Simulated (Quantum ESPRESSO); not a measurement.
# SiC (Moissanite 3C): zone-centre phonons, part 2 of 2

Which modes does SiC (Moissanite 3C) have at the zone centre?

Quantum ESPRESSO 7.5; DFT LDA, scalar-relativistic, plane waves, PseudoDojo norm-conserving pseudopotentials.

So far. Step 2 (A probe with smearing): A gap of 1.3 eV opens on this mesh, so the crystal is taken as an insulator; the start stands at -4.9 GPa. Step 4 (Self-consistent run for the response): The cell stands at 0.0060 GPa, close enough for phonons. The relaxed cell has a = 4.326 Å (conventional setting).

### Step 5. Linear response at Γ

At q = 0 one unit cell holds all displacements; symmetry groups them into irreducible representations that are solved one by one. The response to a field gives ε∞ and the Born charges, which polar modes need.

ph.in

```
phonons
 &inputph
    prefix='x',
    outdir='./tmp',
    fildyn='g.dyn',
    tr2_ph=1.0d-18,
    epsil=.true.,
 /
0.000000000000 0.000000000000 0.000000000000
```

The run is started by

```sh
OMP_NUM_THREADS=1 mpirun -n 4 ph.x -nk 4 -in ph.in > ph.out
```

Output:

```text
[banners, grids, parts of the stress and lines that vanish by symmetry left out]
[banner, memory and clock lines left out]
Program PHONON v.7.5

     ./tmp/x.save/

     IMPORTANT: XC functional enforced from input :
     Exchange-correlation= PW
                           (   1   4   0   0   0   0   0)
     Any further DFT definition will be discarded
     Please, verify this is what you really want

     G-vector sticks info

     Reading collected, re-writing distributed wavefunctions in ./tmp/

     Number and degeneracy of irreps per q-point
       N         xq(1)         xq(2)         xq(3)   N irreps
       1   0.000000000   0.000000000   0.000000000       2
        3   3

     Calculation of q =    0.0000000   0.0000000   0.0000000

     phonons

     bravais-lattice index     =            0
     lattice parameter (alat)  =       5.7799  a.u.
     unit-cell volume          =     136.5386 (a.u.)^3
     number of atoms/cell      =            2
     number of atomic types    =            2
     kinetic-energy cut-off    =      90.0000  Ry
     charge density cut-off    =     360.0000  Ry
     convergence threshold     =      1.0E-18
     beta                      =       0.7000
     number of iterations used =            4
     Exchange-correlation= PW
                           (   1   4   0   0   0   0   0)

     celldm(1)=    5.77994  celldm(2)=    0.00000  celldm(3)=    0.00000
     celldm(4)=    0.00000  celldm(5)=    0.00000  celldm(6)=    0.00000

     crystal axes: (cart. coord. in units of alat)
               a(1) = ( -0.7071  0.0000  0.7071 )
               a(2) = (  0.0000  0.7071  0.7071 )
               a(3) = ( -0.7071  0.7071  0.0000 )

     reciprocal axes: (cart. coord. in units 2 pi/alat)
               b(1) = ( -0.7071 -0.7071  0.7071 )
               b(2) = (  0.7071  0.7071  0.7071 )
               b(3) = ( -0.7071  0.7071 -0.7071 )

     Atoms inside the unit cell:

     Cartesian axes

     site n.  atom      mass           positions (alat units)
        1  Si     28.0850   tau(    1) = (    0.00000    0.00000    0.00000  )
        2  C      12.0110   tau(    2) = (   -0.35355    0.35355    0.35355  )

     Computing dynamical matrix for
                    q = (   0.0000000   0.0000000   0.0000000 )

     25 Sym.Ops. (with q -> -q+G )

     G cutoff =  304.6420  (  15665 G-vectors)     FFT grid: ( 36, 36, 36)
     number of k points=    72
                       cart. coord. in units 2pi/alat
        k(    1) = (   0.0000000   0.0000000   0.0000000), wk =   0.0011574
        k(    2) = (  -0.0589256   0.0589256  -0.0589256), wk =   0.0092593
        k(    3) = (  -0.1178511   0.1178511  -0.1178511), wk =   0.0092593
        [... further k-points left out ...]

     PseudoPot. # 1 for Si read from file:
     ./pseudo/Si.upf
     Pseudo is Norm-conserving + core correction, Zval =  4.0
     Using radial grid of 1510 points,  6 beta functions with:
                l(1) =   0
                l(2) =   0
                l(3) =   1
                l(4) =   1
                l(5) =   2
                l(6) =   2

     PseudoPot. # 2 for C  read from file:
     ./pseudo/C.upf
     Pseudo is Norm-conserving + core correction, Zval =  4.0
     Using radial grid of 1234 points,  4 beta functions with:
                l(1) =   0
                l(2) =   0
                l(3) =   1
                l(4) =   1

     Mode symmetry, T_d (-43m)  point group:

     Electric field:
     Dielectric constant
     Born effective charges as d Force / d E

     Atomic displacements:
     There are    2 irreducible representations

     Representation     1      3 modes -  To be done

     Representation     2      3 modes -  To be done

     Alpha used in Ewald sum =   2.8000

     Electric Fields Calculation

      iter #   1   av.it.:   6.8
      thresh= 1.000E-02 alpha_mix =  0.700 |ddv_scf|^2 =  7.689E-08

      iter #   2   av.it.:  11.5
      thresh= 2.773E-05 alpha_mix =  0.700 |ddv_scf|^2 =  7.599E-10

      iter #   3   av.it.:  11.8
      thresh= 2.757E-06 alpha_mix =  0.700 |ddv_scf|^2 =  4.045E-11

      iter #   4   av.it.:  11.9
      thresh= 6.360E-07 alpha_mix =  0.700 |ddv_scf|^2 =  2.774E-13

      iter #   5   av.it.:  11.2
      thresh= 5.267E-08 alpha_mix =  0.700 |ddv_scf|^2 =  3.791E-15

      iter #   6   av.it.:  11.1
      thresh= 6.157E-09 alpha_mix =  0.700 |ddv_scf|^2 =  5.979E-17

      iter #   7   av.it.:  11.7
      thresh= 7.732E-10 alpha_mix =  0.700 |ddv_scf|^2 =  1.743E-20

     End of electric fields calculation

          Dielectric constant in cartesian axis

          (       6.878850855      -0.000000000      -0.000000000 )
          (       0.000000000       6.878850855       0.000000000 )
          (      -0.000000000      -0.000000000       6.878850855 )

          Effective charges (d Force / dE) in cartesian axis without acoustic sum rule applied (asr)

           atom    1  Si    Mean Z*:        2.72195
      Ex  (        2.72195        0.00000        0.00000 )
      Ey  (        0.00000        2.72195       -0.00000 )
      Ez  (        0.00000       -0.00000        2.72195 )
           atom    2  C     Mean Z*:       -2.72347
      Ex  (       -2.72347        0.00000       -0.00000 )
      Ey  (        0.00000       -2.72347       -0.00000 )
      Ez  (       -0.00000       -0.00000       -2.72347 )

          Effective charges Sum: Mean:       -0.00151
             -0.00151        0.00000       -0.00000
              0.00000       -0.00151       -0.00000
             -0.00000       -0.00000       -0.00151

          Effective charges (d Force / dE) in cartesian axis with asr applied:
           atom    1  Si    Mean Z*:        2.72271
      E*x (        2.72271       -0.00000        0.00000 )
      E*y (       -0.00000        2.72271        0.00000 )
      E*z (        0.00000        0.00000        2.72271 )
           atom    2  C     Mean Z*:       -2.72271
      E*x (       -2.72271        0.00000       -0.00000 )
      E*y (        0.00000       -2.72271       -0.00000 )
      E*z (       -0.00000       -0.00000       -2.72271 )

     Representation #   1 modes #   1   2   3

     Self-consistent Calculation

      iter #   1   av.it.:   7.3
      thresh= 1.000E-02 alpha_mix =  0.700 |ddv_scf|^2 =  2.144E-07

      iter #   2   av.it.:  11.8
      thresh= 4.631E-05 alpha_mix =  0.700 |ddv_scf|^2 =  2.194E-09

      iter #   3   av.it.:  12.0
      thresh= 4.684E-06 alpha_mix =  0.700 |ddv_scf|^2 =  4.774E-11

      iter #   4   av.it.:  12.1
      thresh= 6.909E-07 alpha_mix =  0.700 |ddv_scf|^2 =  2.469E-13

      iter #   5   av.it.:  11.6
      thresh= 4.969E-08 alpha_mix =  0.700 |ddv_scf|^2 =  5.016E-15

      iter #   6   av.it.:  11.8
      thresh= 7.083E-09 alpha_mix =  0.700 |ddv_scf|^2 =  2.769E-17

      iter #   7   av.it.:  11.7
      thresh= 5.262E-10 alpha_mix =  0.700 |ddv_scf|^2 =  1.653E-19

     End of self-consistent calculation

     Convergence has been achieved

     Representation #   2 modes #   4   5   6

     Self-consistent Calculation

      iter #   1   av.it.:   5.9
      thresh= 1.000E-02 alpha_mix =  0.700 |ddv_scf|^2 =  6.230E-09

      iter #   2   av.it.:  11.8
      thresh= 7.893E-06 alpha_mix =  0.700 |ddv_scf|^2 =  2.873E-10

      iter #   3   av.it.:  11.7
      thresh= 1.695E-06 alpha_mix =  0.700 |ddv_scf|^2 =  1.031E-11

      iter #   4   av.it.:  11.9
      thresh= 3.212E-07 alpha_mix =  0.700 |ddv_scf|^2 =  6.694E-14

      iter #   5   av.it.:  12.0
      thresh= 2.587E-08 alpha_mix =  0.700 |ddv_scf|^2 =  1.741E-15

      iter #   6   av.it.:  12.2
      thresh= 4.172E-09 alpha_mix =  0.700 |ddv_scf|^2 =  5.129E-18

      iter #   7   av.it.:  11.8
      thresh= 2.265E-10 alpha_mix =  0.700 |ddv_scf|^2 =  1.599E-19

     End of self-consistent calculation

     Convergence has been achieved

     Number of q in the star =    1
     List of q in the star:
          1   0.000000000   0.000000000   0.000000000

          Dielectric constant in cartesian axis

          (       6.878850855      -0.000000000      -0.000000000 )
          (       0.000000000       6.878850855       0.000000000 )
          (      -0.000000000      -0.000000000       6.878850855 )

          Effective charges (d Force / dE) in cartesian axis without acoustic sum rule applied (asr)

           atom    1  Si    Mean Z*:        2.72195
      Ex  (        2.72195        0.00000        0.00000 )
      Ey  (        0.00000        2.72195       -0.00000 )
      Ez  (        0.00000       -0.00000        2.72195 )
           atom    2  C     Mean Z*:       -2.72347
      Ex  (       -2.72347        0.00000       -0.00000 )
      Ey  (        0.00000       -2.72347       -0.00000 )
      Ez  (       -0.00000       -0.00000       -2.72347 )

          Effective charges Sum: Mean:       -0.00151
             -0.00151        0.00000       -0.00000
              0.00000       -0.00151       -0.00000
             -0.00000       -0.00000       -0.00151

          Effective charges (d Force / dE) in cartesian axis with asr applied:
           atom    1  Si    Mean Z*:        2.72271
      E*x (        2.72271       -0.00000        0.00000 )
      E*y (       -0.00000        2.72271        0.00000 )
      E*z (        0.00000        0.00000        2.72271 )
           atom    2  C     Mean Z*:       -2.72271
      E*x (       -2.72271        0.00000       -0.00000 )
      E*y (        0.00000       -2.72271       -0.00000 )
      E*z (       -0.00000       -0.00000       -2.72271 )

     Diagonalizing the dynamical matrix

     q = (    0.000000000   0.000000000   0.000000000 )

 **************************************************************************
     freq (    1) =      -0.028412 [THz] =      -0.947737 [cm-1]
     freq (    2) =      -0.028412 [THz] =      -0.947737 [cm-1]
     freq (    3) =      -0.028412 [THz] =      -0.947737 [cm-1]
     freq (    4) =      23.926420 [THz] =     798.099477 [cm-1]
     freq (    5) =      23.926420 [THz] =     798.099477 [cm-1]
     freq (    6) =      23.926420 [THz] =     798.099477 [cm-1]
 **************************************************************************

     Mode symmetry, T_d (-43m)  point group:

     freq (   1-   3) =         -0.9  [cm-1]   --> T_2  G_15 P_4   I+R
     freq (   4-   6) =        798.1  [cm-1]   --> T_2  G_15 P_4   I+R
```

Wall time 64 s (4 MPI ranks of Arm Neoverse V1, shared host); 4.3 min of CPU time.

This step gave:

```
miss of the charge sum rule                                       : 0.001520 e
largest acoustic frequency at the zone centre before the sum rule : -0.95 cm⁻¹
highest optical zone-centre mode (no LO-TO term)                  : 798.1 cm⁻¹
lowest optical zone-centre mode                                   : 798.1 cm⁻¹
mean high-frequency dielectric constant                           : 6.879
largest Born charge in size (third of the trace)                  : 2.724 e
```

Born charge (rows field, columns displacement), before the sum rule (e), principal values of the symmetric part by kind of site:

| atom | atoms with these values | low | middle | high | mean |
| --- | --- | --- | --- | --- | --- |
| Si1 | 1 | 2.72 | 2.72 | 2.72 | 2.72 |
| C2 | 1 | -2.72 | -2.72 | -2.72 | -2.72 |

In full for Si1:

```
2.72 0.00 0.00
0.00 2.72 0.00
0.00 0.00 2.72
```

High-frequency dielectric tensor:

```
6.88 0.00 0.00
0.00 6.88 0.00
0.00 0.00 6.88
```

The acoustic modes at Γ come out as far as 0.9 cm⁻¹ from zero, where they should vanish, a small numerical error; the Born charges miss their sum rule by 0.0015 e, which is good.

### Step 6. Modes with the sum rule

A rigid shift of the crystal must cost nothing, but grids and finite bases break this; the acoustic sum rule is imposed before the matrix is diagonalised again. With Born charges the intensities follow, and the static dielectric tensor.

dynmat.in

```
 &input
    fildyn='g.dyn',
    asr='simple',
    fileig='dynmat.eig',
    lperm=.true.,
 /
```

The run is started by

```sh
dynmat.x -in dynmat.in > dynmat.out
```

Output:

```text
[banner, memory and clock lines left out]
Program DYNMAT v.7.5

     Reading Dynamical Matrix from file g.dyn
     ...Force constants read
     ...epsilon and Z* read
     A direction for q was not specified:TO-LO splitting will be absent

     Polarizability (A^3 units)
     multiply by 0.337882 for Clausius-Mossotti correction
         9.465455    0.000000   -0.000000
        -0.000000    9.465455   -0.000000
        -0.000000    0.000000    9.465455

     IR activities are in (D/A)^2/amu units

# mode   [cm-1]    [THz]      IR
    1      0.00    0.0000    0.0000
    2      0.00    0.0000    0.0000
    3      0.00    0.0000    0.0000
    4    798.10   23.9265   20.3291
    5    798.10   23.9265   20.3291
    6    798.10   23.9265   20.3291

Electronic dielectric permittivity tensor (relative, adimensional)
         6.878851    0.000000   -0.000000
        -0.000000    6.878851   -0.000000
        -0.000000    0.000000    6.878851

 ... with zone-center polar mode contributions
        10.243174    0.000000    0.000000
         0.000000   10.243174    0.000000
         0.000000    0.000000   10.243174
```

Elapsed: 0.46 s, on 1 thread.

Numbers from this step:

| Item | Value |
| --- | --- |
| mean static dielectric constant | 10.24 |

Unit eigenvectors of the mass-weighted matrix after the sum rule; no LO-TO term. Modes at Γ, with each element's share of the kinetic energy:

| mode | frequency (cm⁻¹) | symmetry | Si % | C % |
| --- | --- | --- | --- | --- |
| 1 | 0.0 | acoustic | 70 | 30 |
| 2 | 0.0 | acoustic | 70 | 30 |
| 3 | 0.0 | acoustic | 70 | 30 |
| 4 | 798.1 | T2 | 30 | 70 |
| 5 | 798.1 | T2 | 30 | 70 |
| 6 | 798.1 | T2 | 30 | 70 |

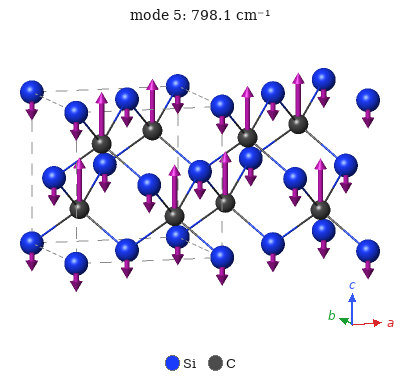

Displacement patterns of mode 5 at Γ; arrows are exaggerated. Bonds to atoms that aren't drawn are left out. 2×1×1 conventional cells are drawn. Some periodic images of atoms are drawn too.

Degenerate modes summed, no LO-TO term. Infrared lines, with heights relative to the strongest:

| position (cm⁻¹) | lines merged | label | IR intensity, relative |
| --- | --- | --- | --- |
| 798 | 3 | T2 | 100 |

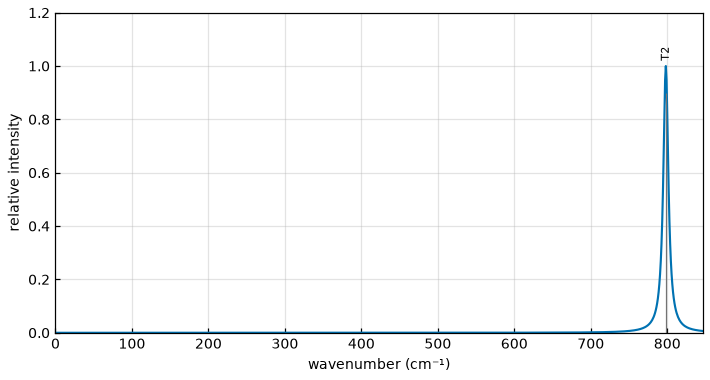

The infrared spectrum, broadened with Lorentzians of width 8 cm⁻¹; bars mark the lines.

Static dielectric tensor (ions relaxed, fixed cell):

```
10.24  0.00  0.00
 0.00 10.24  0.00
 0.00  0.00 10.24
```

The rule moves no optical mode by more than 0.1 cm⁻¹.

### Step 7. The LO-TO splitting (1 0 0)

A longitudinal polar mode sets up a macroscopic field that stiffens it; the term hangs on the direction from which q goes to zero.

dynmat.in

```
 &input
    fildyn='g.dyn',
    asr='simple',
    fileig='dynmat.eig',
    q(1)=1.0,
    q(2)=0.0,
    q(3)=0.0,
 /
```

The run is started by

```sh
dynmat.x -in dynmat.in > dynmat.out
```

Output:

```text
[banner, memory and clock lines left out]
Program DYNMAT v.7.5

     Reading Dynamical Matrix from file g.dyn
     ...Force constants read
     ...epsilon and Z* read

     Polarizability (A^3 units)
     multiply by 0.337882 for Clausius-Mossotti correction
         9.465455    0.000000   -0.000000
        -0.000000    9.465455   -0.000000
        -0.000000    0.000000    9.465455

     IR activities are in (D/A)^2/amu units

# mode   [cm-1]    [THz]      IR
    1     -0.00   -0.0000    0.0000
    2      0.00    0.0000    0.0000
    3      0.00    0.0000    0.0000
    4    798.10   23.9265   20.3291
    5    798.10   23.9265   20.3291
    6    973.91   29.1970   20.3291
```

It took 0.45 s on 1 thread.

This step gave:

- highest mode moved by the LO-TO term: 973.9 cm⁻¹

Zone-centre frequencies as printed; negative means imaginary. Modes:

| mode | frequency (cm⁻¹) |
| --- | --- |
| 1 | 0 |
| 2 | 0 |
| 3 | 0 |
| 4 | 798.1 |
| 5 | 798.1 |
| 6 | 973.9 |

The field moves one mode, from 798 to 974 cm⁻¹; the others stay.

### Step 8. What came out

```yaml
space_group_after_relaxation: F-43m
volume_per_atom: 10.1 Å³
gap_on_the_k_mesh: 1.31 eV
highest_optical_zone_centre_mode_no_lo_to_term: 798.1 cm⁻¹
highest_mode_moved_by_the_lo_to_term: 973.9 cm⁻¹
mean_high_frequency_dielectric_constant: 6.88
largest_born_charge_in_size_third_of_the_trace: 2.72 e
mean_static_dielectric_constant: 10.2
imaginary_optical_modes_at_the_zone_centre_no_q_mesh_in_this_session: none
```

At the LDA level the optical modes of SiC (Moissanite 3C) at the zone centre (no LO-TO term) lie at 798 cm⁻¹. Along the directions run, the highest mode that the macroscopic field moves lies at 974 cm⁻¹. Lattice motion raises the mean dielectric constant from 6.879 to 10.24. The Lyddane-Sachs-Teller relation holds: (ωLO/ωTO)² is 1.49 and ε₀/ε∞ is 1.49. These are harmonic frequencies at zero temperature: anharmonic shifts and linewidths and thermal expansion are left out.

Computed beside measured:

| quantity | measured | LDA PseudoDojo norm-conserving, Quantum ESPRESSO |
| --- | --- | --- |
| lattice constant a (Å) | 4.357 | 4.326 (-0.7 %) |
| ε∞ (mean of the tensor) | 6.49 | 6.88 (+6.0 %) |
| Raman mode, TO at Gamma (degenerate … (cm⁻¹) | 796 | 798 (+0.3 %) |
| infrared mode, TO at Gamma (cm⁻¹) | 797.5 | 798 (+0.1 %) |

Measured values from arxiv:1210.3244 (2012), arxiv:astro-ph/9903031 (1999), arxiv:cond-mat/0701342 (2007) and arxiv:0803.1210 (2008).

**Verdict.** The lattice constant a is off by -0.7 %: fair agreement. The ε∞ is off by +6.0 %: good agreement. The Raman mode is off by +0.3 %: good agreement. The infrared mode is off by +0.1 %: good agreement. The grades are ours: good and fair within 0.7 and 1.5 % for the lattice constant a, 7 and 18 % for the ε∞, 3 and 7 % for the Raman mode and 3 and 7 % for the infrared mode. Zero-point motion and thermal expansion (measured at up to 300 K) are not in the computed lattice constants, Raman mode and infrared mode.

[Host names and launcher messages were left out of these logs when they were recorded.]

[Logs are printed without paths, hosts, clocks, repeated set-up lines and the standing remarks that a program may print on its own settings, such as how far it seeks lower states.]

[Hosts, paths, dates, database ids (printed as entryN), source tags and the programs' standing remarks are cut or masked in the printed files.]
